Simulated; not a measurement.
# Zone-centre vibrations of MgI₂

MgI₂, trigonal, space group P3̄m1 (No. 164); a = 4.140 Å and c = 6.880 Å. The modes were computed with LDA by linear response (a plane-wave cutoff of 420 eV and 6 × 6 × 4 k-points). Each line is drawn with a width of 6 cm⁻¹, chosen for the plot; the lines are those of transverse modes, and the longitudinal ones of polar modes lie higher.

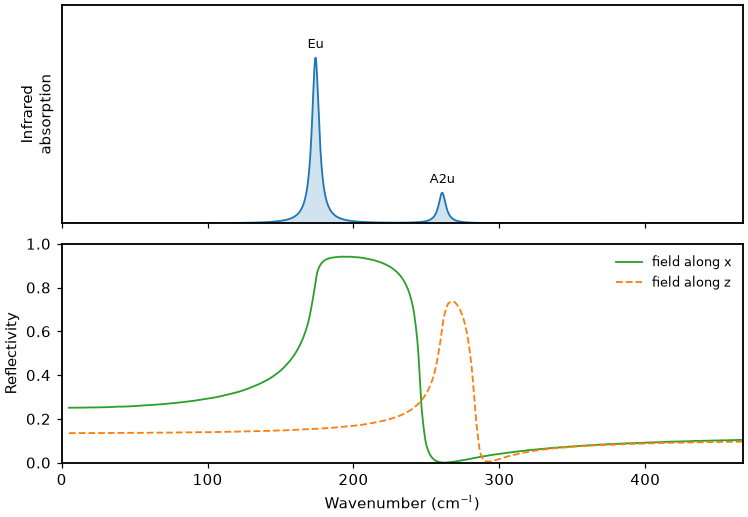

Of the 9 modes at the zone centre three are acoustic. The other 6 lie at four frequencies. In the infrared spectrum the Eu mode at 174.0 cm⁻¹ stands out. With the field along x more than 80 % of the light is reflected from about 175 to 235 cm⁻¹: the reststrahlen band. The reflectivity treats each mode as an oscillator whose damping is assumed to be 2 % of its frequency.

| frequency (cm⁻¹) | modes | symmetry | infrared (strongest = 100) |
| --- | --- | --- | --- |
| 64.2 | 2 | Eg | 0 |
| 104.8 | 1 | A1g | 0 |
| 174.0 | 2 | Eu | 100 |
| 260.8 | 1 | A2u | 18 |

The run (DFPT phonons, LDA, MgI2, 3 atoms, k-mesh 6×6×4, cutoff 420 eV) took 59 s on 4 threads of Arm Neoverse V2, shared host.
